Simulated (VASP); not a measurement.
# Density of states of GaP

GaP (space group F4̄3m, No. 216); a = 5.441 Å. A PBE-D3(BJ) calculation by VASP (11 × 11 × 11 k-points). The cell was relaxed with PBE-D3(BJ). Zero is the top of the valence band.

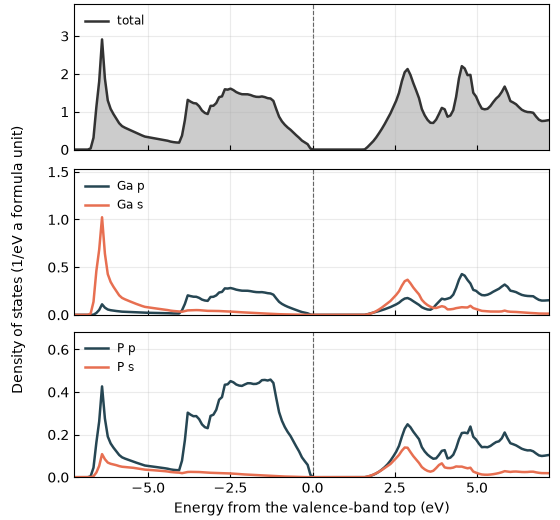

A gap of 1.59 eV parts the filled from the empty states on this mesh. From about −6.8 eV up to zero the filled states follow one another without a break and hold 6 electrons a formula unit. The run's other 12 electrons a formula unit lie deeper. PBE as a rule gives too small a gap, so the measured one is probably larger. The curves by orbital count only what lies inside spheres round the atoms.

The run (VASP, SCF and DOS, PBE+D3(BJ), GaP, 2 atoms, k-mesh 11×11×11, cutoff 400 eV) took 15 s on 2 MPI ranks of Intel Xeon Platinum 8259CL at 2.50GHz (Skylake/Cascade Lake), shared host.
